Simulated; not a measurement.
Cell and atoms:

```
CELL_PARAMETERS angstrom
3.19638 0.00000 0.00000
-1.59819 2.76815 0.00000
0.00000 0.00000 5.02920
ATOMIC_POSITIONS crystal
Hf 0.66667 0.33333 0.50000
Sc 0.33333 0.66667 0.00000
```

Question: Give a crystallographic description of this input.

Answer: Its composition is HfSc. It is primitive hexagonal, space group P-6m2 (No. 187). Content of the cell: 1 Hf, 1 Sc (Z = 1). Hf sits among six Hf and six Sc in an anticuboctahedral arrangement (3.20 Å to Hf, 3.12 Å to Sc). Each Sc has six Hf and six Sc in an anticuboctahedral arrangement (3.12 Å to Hf, 3.20 Å to Sc). The bonds build a three-dimensional framework.

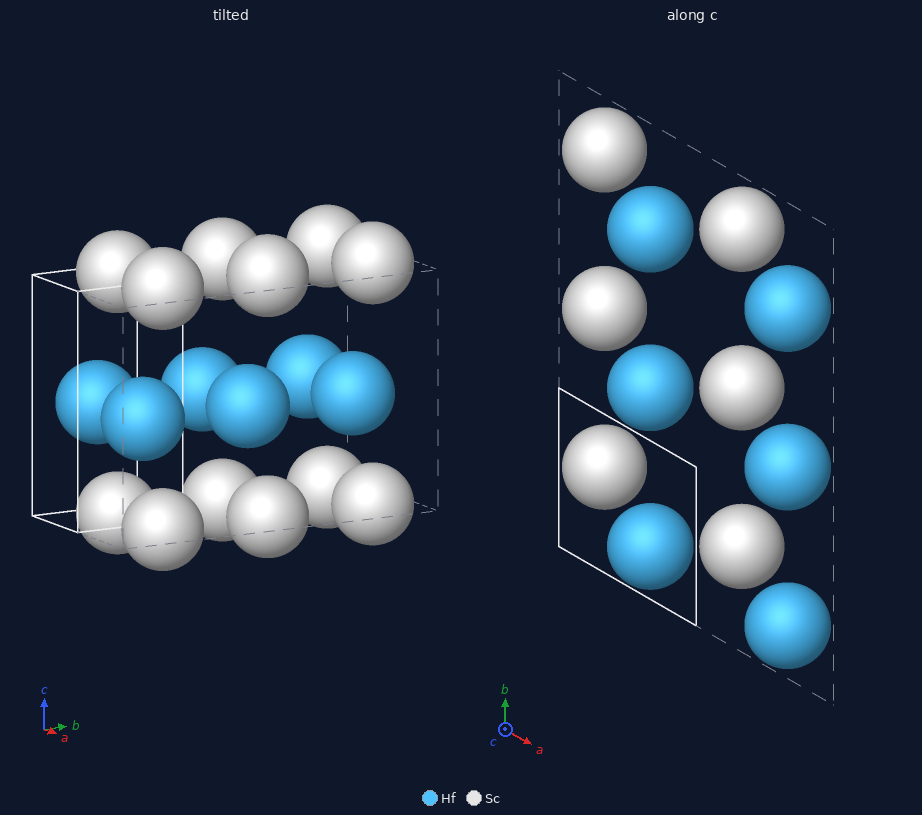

Spheres-only drawing of the structure, looking slightly off an axis and along the c axis. A 2×3×1 array of cells is drawn; the conventional unit cell has the solid edges.

Origin of the cell: a structure listed in the Materials Project. Earlier steps of the study may have refined or changed the cell and positions. It was set up as input for a calculation with the program.

The PBEsol single point behind this (2 atoms in its input) was stopped at its time limit after 18 s of wall time on one thread (processor not recorded). The program was a development build.
